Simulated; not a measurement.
# C₃H₃Cl: a spread of methods and bases

Aim: run C₃H₃Cl under a spread of inputs, and see what each costs and gives.

Computed with an electronic-structure code, Gaussian basis. Level: the settings change from run to run.

### Step 1. The relaxed structure

The structure was relaxed beforehand with PBE0-D4 in a triple-zeta def2 set.

SMILES `ClC1C=C1`, 7 atoms, charge 0, spin multiplicity 1.

Atoms are counted from 1 here; the program's logs count them from 0.

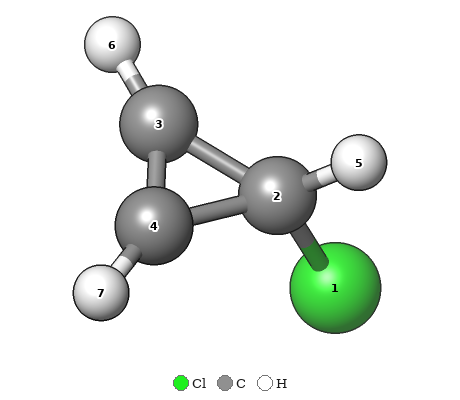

The structure; chlorine green, carbon grey, hydrogen white; atoms are numbered from 1 in the order of the file.

### Step 2. PBE/aug-cc-pVTZ

Options: charge -1, multiplicity 2.

in.yaml

```yaml
crystal:
  periodic: [false, false, false]
  atoms:
    - {symbol: Cl, position_ang: [-2.034794, -0.503249, -0.535906]}
    - {symbol: C, position_ang: [-0.337578, 0.093716, -0.571569]}
    - {symbol: C, position_ang: [0.297324, 0.556522, 0.663966]}
    - {symbol: C, position_ang: [0.691462, -0.592108, 0.212459]}
    - {symbol: H, position_ang: [-0.161984, 0.537085, -1.546247]}
    - {symbol: H, position_ang: [0.321540, 1.324618, 1.418111]}
    - {symbol: H, position_ang: [1.285231, -1.484584, 0.313485]}
basis:
  gaussian: {orbitals: aug-cc-pVTZ}
total_charge: -1
magnetization: {spin_polarized: true, initial_magnetization: 1}
hamiltonian: {xc: {name: PBE}}
```

Run with:

```sh
> dft run in.yaml --threads 2 --pin off --events-out ev --progress --plain --max-ram 4352MiB
```

The log of the run:

```text
Functional definition: PBE
  name "PBE"
  cite "Perdew, Burke & Ernzerhof, Phys. Rev. Lett. 77, 3865 (1996) doi:10.1103/PhysRevLett.77.3865"
  parent pbe
  parameter kappa = 0.804
  parameter beta = 0.06672455060314922
  exchange = pbe_x(kappa = kappa, mu = beta*pi^2/3)
  correlation = pbe_c(beta = beta)
1127 factors; their error is unknown
mean field evaluation 1: about -15659.0116 eV, gradient 4.9e1 eV
mean field evaluation 2: about -15429.0196 eV, gradient 1.4e2 eV
mean field evaluation 4: about -15670.1941 eV, gradient 1.9e1 eV
mean field evaluation 8: about -15672.0946 eV, gradient 5.6e-1 eV
mean field evaluation 16: about -15672.0607 eV, gradient 7.1e-2 eV
mean field evaluation 32: about -15672.0612 eV, gradient 2.3e-5 eV
mean field evaluation 64: about -15671.8268 eV, gradient 1.7e0 eV
mean field evaluation 96: about -15671.9798 eV, gradient 1.6e-4 eV
mean field evaluation 128: about -15671.9251 eV, gradient 5.4e-1 eV
mean field -15672.06119862 eV, -575.9376261446 hartree, gradient 3.7e-6 eV, S^2 0.750055; 20 other end points of the search recorded, 0 dependent functions left out
reference -15672.06123945 eV, -575.9376276452 hartree; 20, 19 occupied and 237, 238 virtual orbitals, 1127 factors
Total energy: -15672.06123945 eV, -575.9376276452 hartree
```

It took 80 s on 2 threads of Arm Neoverse V1, shared host; peak memory 0.96 GiB.

⟨S²⟩ 0.750.

### Step 3. SVWN5/6-31G

This run has charge +1, multiplicity 2.

Changes to in.yaml since step 2:

```diff
@@ -11,5 +11,6 @@
 basis:
-  gaussian: {orbitals: aug-cc-pVTZ}
-total_charge: -1
+  gaussian: {orbitals: 6-31G}
+total_charge: 1
 magnetization: {spin_polarized: true, initial_magnetization: 1}
-hamiltonian: {xc: {name: PBE}}
+hamiltonian: {xc: {name: SVWN5}}
+output: {forces: true}
```

Launched as before.

The log of the run, shortened:

```text
Functional definition: SVWN5
  name "SVWN5"
  cite "Dirac, Proc. Camb. Phil. Soc. 26, 376 (1930) doi:10.1017/S0305004100016108"
  cite "Slater, Phys. Rev. 81, 385 (1951) doi:10.1103/PhysRev.81.385"
  cite "Vosko, Wilk & Nusair, Can. J. Phys. 58, 1200 (1980) doi:10.1139/p80-159"
[...]
617 factors; integrals over basis functions are off by at most 2.1e-4 eV
[...]
mean field -15597.99006949 eV, -573.2155623565 hartree, gradient 2.8e-6 eV, S^2 0.750561; 6 other end points of the search recorded, 0 dependent functions left out
[...]
reference -15597.99009072 eV, -573.2155631366 hartree; 19, 18 occupied and 27, 28 virtual orbitals, 617 factors
Total energy: -15597.99009072 eV, -573.2155631366 hartree
Atom 0 at    -2.034794    -0.503249    -0.535906 Å, force    -0.447400    -0.492631    -0.125117 eV/Å
Atom 1 at    -0.337578     0.093716    -0.571569 Å, force    -1.266063     0.167818    -2.155915 eV/Å
Atom 2 at     0.297324     0.556522     0.663966 Å, force     1.012688    -0.144827     1.625127 eV/Å
Atom 3 at     0.691462    -0.592108     0.212459 Å, force     0.805016    -0.193325     1.132199 eV/Å
Atom 4 at    -0.161984     0.537085    -1.546247 Å, force    -0.165875     0.539177    -0.311354 eV/Å
Atom 5 at     0.321540     1.324618     1.418111 Å, force     0.015576     0.813724    -0.013449 eV/Å
Atom 6 at     1.285231    -1.484584     0.313485 Å, force     0.046058    -0.689936    -0.151491 eV/Å
Dipole moment:     0.529774     0.133437     0.164462 e Å
```

Run time: 1.9 s. Hardware: 2 threads of Arm Neoverse V1, shared host.

Largest force 2.506 eV/Å, ⟨S²⟩ 0.751.

### Step 4. PBE0-DH/def2-TZVPP

Changes to in.yaml since step 3:

```diff
@@ -11,6 +11,4 @@
 basis:
-  gaussian: {orbitals: 6-31G}
-total_charge: 1
-magnetization: {spin_polarized: true, initial_magnetization: 1}
-hamiltonian: {xc: {name: SVWN5}}
+  gaussian: {orbitals: def2-TZVPP}
+hamiltonian: {xc: {name: PBE0-DH}}
 output: {forces: true}
```

Launched as before.

The log of the run, shortened:

```text
Functional definition: PBE0-DH
  name "PBE0-DH"
  cite "Brémond & Adamo, J. Chem. Phys. 135, 024106 (2011) doi:10.1063/1.3604569"
  cite "Perdew, Burke & Ernzerhof, Phys. Rev. Lett. 77, 3865 (1996) doi:10.1103/PhysRevLett.77.3865"
[...]
1050 factors; integrals over basis functions are off by at most 1.2e-3 eV
[...]
mean field -15670.38016784 eV, -575.8758494029 hartree, gradient 5.5e-6 eV, S^2 0.000000; 0 other end points of the search recorded, 0 dependent functions left out
8 core orbitals not correlated: weight in the atoms' cores, before any rotation towards them, 1.000 or more for the frozen orbitals, at most 0.000 for the correlated occupied ones
reference -15670.38018456 eV, -575.8758500173 hartree; 11, 11 occupied and 158, 158 virtual orbitals, 1050 factors
second order -22.27795978 eV of doubles, -0.00000000 eV of singles
[...]
Total energy: -15673.16492953 eV, -575.9781875075 hartree
Atom 0 at    -2.034794    -0.503249    -0.535906 Å, force     0.183664     0.061990     0.005201 eV/Å
Atom 1 at    -0.337578     0.093716    -0.571569 Å, force    -0.033679    -0.004495    -0.023080 eV/Å
Atom 2 at     0.297324     0.556522     0.663966 Å, force    -0.000993    -0.061462    -0.022475 eV/Å
Atom 3 at     0.691462    -0.592108     0.212459 Å, force    -0.039981     0.049334     0.017501 eV/Å
Atom 4 at    -0.161984     0.537085    -1.546247 Å, force    -0.023337    -0.068180     0.153603 eV/Å
Atom 5 at     0.321540     1.324618     1.418111 Å, force    -0.002377    -0.107844    -0.112661 eV/Å
Atom 6 at     1.285231    -1.484584     0.313485 Å, force    -0.083297     0.130658    -0.018089 eV/Å
Dipole moment:     0.527187     0.122986     0.147344 e Å
```

It took 10 s on 2 threads of Arm Neoverse V1, shared host; peak memory 0.55 GiB.

Largest force 0.194 eV/Å, dipole 2.69 D.

### Step 5. wB97/ANO-RCC-VTZP

Changes to in.yaml since step 4:

```diff
@@ -11,4 +11,4 @@
 basis:
-  gaussian: {orbitals: def2-TZVPP}
-hamiltonian: {xc: {name: PBE0-DH}}
+  gaussian: {orbitals: ANO-RCC-VTZP}
+hamiltonian: {xc: {name: wB97}}
 output: {forces: true}
```

Launched as before.

The log of the run, shortened:

```text
Functional definition: wB97
  name "wB97"
  cite "Chai & Head-Gordon, J. Chem. Phys. 128, 084106 (2008) doi:10.1063/1.2834918"
  cite "Becke, J. Chem. Phys. 107, 8554 (1997) doi:10.1063/1.475007"
[...]
  # The coefficients of nought are those of the uniform gas.
[...]
      + integral(e_c_pw_opposite_spin*poly(b97_u_opposite, 1, cos1, cos2, cos3, cos4))
1127 factors; their error is unknown
390 factors; integrals over basis functions are off by at most 5.3e-5 eV
[...]
mean field -15721.28997593 eV, -577.7467503422 hartree, gradient 2.8e-5 eV, S^2 0.000000; 0 other end points of the search recorded, 0 dependent functions left out
[...]
reference -15721.28996190 eV, -577.7467498267 hartree; 19, 19 occupied and 147, 147 virtual orbitals, 1127 factors
Total energy: -15721.28996190 eV, -577.7467498267 hartree
Relativity: scalar
Atom 0 at    -2.034794    -0.503249    -0.535906 Å, force     0.150269     0.045715     0.017427 eV/Å
Atom 1 at    -0.337578     0.093716    -0.571569 Å, force    -0.195251    -0.023414    -0.116050 eV/Å
Atom 2 at     0.297324     0.556522     0.663966 Å, force     0.034298    -0.059267     0.056590 eV/Å
Atom 3 at     0.691462    -0.592108     0.212459 Å, force     0.006715     0.018377     0.083442 eV/Å
Atom 4 at    -0.161984     0.537085    -1.546247 Å, force     0.006176     0.001495     0.002091 eV/Å
Atom 5 at     0.321540     1.324618     1.418111 Å, force    -0.000779     0.006334    -0.023017 eV/Å
Atom 6 at     1.285231    -1.484584     0.313485 Å, force    -0.001429     0.010761    -0.020483 eV/Å
Dipole moment:     0.546671     0.128698     0.149832 e Å
```

Run time: 15 s. Hardware: 2 threads of Arm Neoverse V1, shared host.

Largest force 0.228 eV/Å, dipole 2.79 D.

### Step 6. revPBE0/def2-mTZVP

This run has finite nuclei, the search for lower states set to light.

Changes to in.yaml since step 5:

```diff
@@ -11,4 +11,4 @@
 basis:
-  gaussian: {orbitals: ANO-RCC-VTZP}
-hamiltonian: {xc: {name: wB97}}
-output: {forces: true}
+  gaussian: {orbitals: def2-mTZVP, nuclear_model: gaussian}
+hamiltonian: {xc: {name: revPBE0}}
+scf: {lower_state_search: light}
```

Same command.

The log of the run:

```text
Functional definition: revPBE0
  name "revPBE0"
  cite "Zhang & Yang, Phys. Rev. Lett. 80, 890 (1998) doi:10.1103/PhysRevLett.80.890"
  cite "Adamo & Barone, J. Chem. Phys. 110, 6158 (1999) doi:10.1063/1.478522"
  cite "Perdew, Burke & Ernzerhof, Phys. Rev. Lett. 77, 3865 (1996) doi:10.1103/PhysRevLett.77.3865"
  parameter a = 0.25
  parameter kappa = 1.245
  parameter beta = 0.06672455060314922
  exchange = (1 - a)*pbe_x(kappa = kappa, mu = beta*pi^2/3) + a*exact_x
  correlation = pbe_c(beta = beta)
913 factors; their error is unknown
mean field evaluation 1: about -15672.7523 eV, gradient 4.6e1 eV
mean field evaluation 2: about -15670.9726 eV, gradient 5.2e1 eV
mean field evaluation 4: about -15677.6618 eV, gradient 2.5e0 eV
mean field evaluation 8: about -15677.7299 eV, gradient 3.3e-2 eV
mean field -15677.72988884 eV, -576.1459466678 hartree, gradient 4.2e-5 eV, S^2 0.000000; 0 other end points of the search recorded, 0 dependent functions left out
reference -15677.72992026 eV, -576.1459478225 hartree; 19, 19 occupied and 69, 69 virtual orbitals, 913 factors
Total energy: -15677.72992026 eV, -576.1459478225 hartree
```

Run time: 1 s. Hardware: 2 threads of Arm Neoverse V1, shared host.

### Step 7. RPA/6-31++G**

Set apart from the defaults: coordinates scaled by 1.25, a grid of angular degree 47.

in.yaml

```yaml
crystal:
  periodic: [false, false, false]
  atoms:
    - {symbol: Cl, position_ang: [-2.543493, -0.629061, -0.669882]}
    - {symbol: C, position_ang: [-0.421972, 0.117145, -0.714461]}
    - {symbol: C, position_ang: [0.371655, 0.695653, 0.829957]}
    - {symbol: C, position_ang: [0.864327, -0.740136, 0.265574]}
    - {symbol: H, position_ang: [-0.202480, 0.671356, -1.932809]}
    - {symbol: H, position_ang: [0.401925, 1.655772, 1.772639]}
    - {symbol: H, position_ang: [1.606539, -1.855729, 0.391857]}
basis:
  gaussian: {orbitals: "6-31++G**", final_grid: {core_spheres: 20, valence_spheres: 16, degree: 47}}
hamiltonian: {xc: {name: HF}}
correlation: {method: rpa}
```

The command is unchanged.

The log of the run:

```text
Functional definition: HF
  name "HF"
  cite "Fock, Z. Phys. 61, 126 (1930) doi:10.1007/BF01340294"
  parent pbe
  exchange = exact_x
  correlation = 0
877 factors; integrals over basis functions are off by at most 6.9e-4 eV
mean field evaluation 1: about -15628.4297 eV, gradient 2.0e1 eV
mean field evaluation 2: about -15628.4978 eV, gradient 2.0e1 eV
mean field evaluation 4: about -15630.4284 eV, gradient 3.5e0 eV
mean field evaluation 8: about -15630.5140 eV, gradient 4.8e-1 eV
mean field evaluation 16: about -15630.5177 eV, gradient 2.5e-6 eV
mean field -15630.51768430 eV, -574.4109301525 hartree, gradient 2.5e-6 eV, S^2 0.000000; 1 other end points of the search recorded, 0 dependent functions left out; unrestricted orbitals would lower it
8 core orbitals not correlated: weight in the atoms' cores, before any rotation towards them, 1.000 or more for the frozen orbitals, at most 0.000 for the correlated occupied ones
reference -15630.51768430 eV, -574.4109301525 hartree; 11, 11 occupied and 79, 79 virtual orbitals, 877 factors
Total energy: -15647.76814845 eV, -575.0448730175 hartree
```

Wall time 1.1 s (2 threads of Arm Neoverse V1, shared host).

(Continued in part 2 of 2.)
